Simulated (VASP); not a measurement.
# Counting the atoms in a cell of BaNi₂As₂

BaNi₂As₂ in the tetragonal space group I4/mmm, with a = 4.035 Å and c = 11.617 Å. The picture shows the structure after relaxing cell and atoms with LDA in VASP.

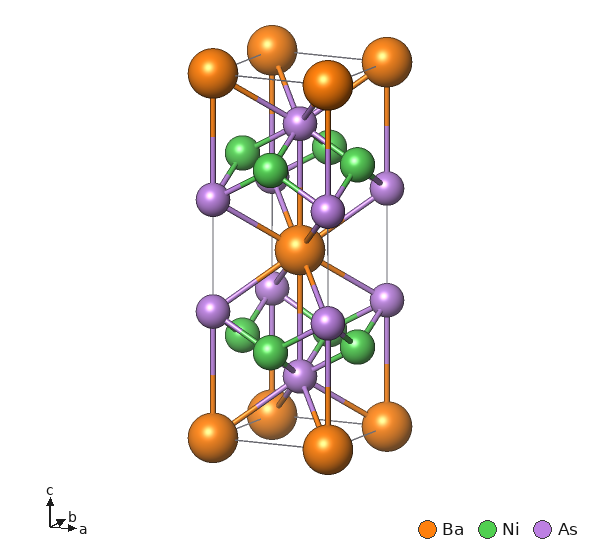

The picture shows more atoms than one cell owns: a corner is shared by eight cells, an edge by four and a face by two. That gives:

| element | place | drawn | share of each | atoms |
| --- | --- | --- | --- | --- |
| Ba | at a corner | 8 | 1/8 | 1 |
| Ba | inside | 1 | 1 | 1 |
| Ni | on a face | 8 | 1/2 | 4 |
| As | on an edge | 8 | 1/4 | 2 |
| As | inside | 2 | 1 | 2 |

So the cell holds 2 Ba, 4 Ni and 4 As, which is two formula units of BaNi₂As₂.

Its volume is 189.17 Å³ and the atoms in it weigh 809.11 u, so the density is 809.11 × 1.6605 / 189.17 = 7.10 g/cm³.

Run time: 11 min on 8 MPI ranks of Intel Xeon 6975P-C (Granite Rapids), shared host (VASP, cell relaxation, LDA, spin-polarised, BaNi2As2, 5 atoms, k-mesh 10×10×10, cutoff 450 eV).
